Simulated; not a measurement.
# AlFe₃: which moments are parallel?

AlFe₃ in the cubic space group Pm3̄m. Collinear spins, PBEsol. Red arrows stand for moments up, blue ones for moments down; the arrows' direction in space is only a way to draw them. Other atoms are drawn small. Thin lines mark a cell that repeats in the calculation.

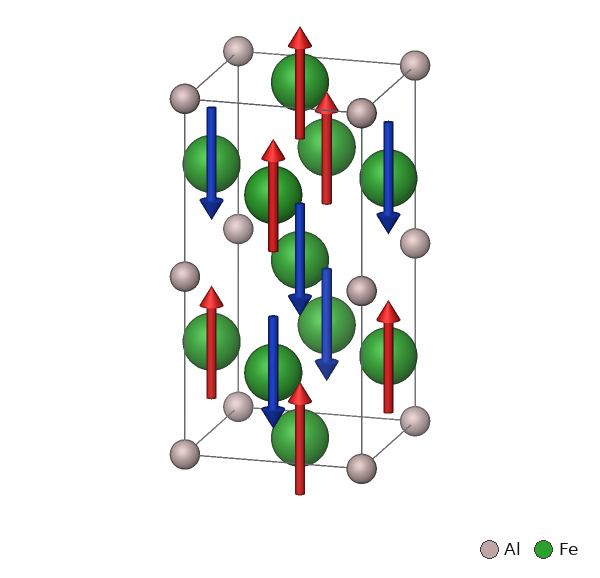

The Fe atoms carry 1.91 μB each, as the program attributes them to the atoms. Counted once each, as many moments point up as down, so the order is antiferromagnetic; the picture shows some atoms more than once. Whether this order is the lowest in energy takes runs of other orders to tell.

Run time: 43 s on 4 threads of Arm Neoverse V1, shared host (SCF, PBEsol, spin-polarised, AlFe3, 8 atoms, k-mesh 12×12×6, cutoff 420 eV).
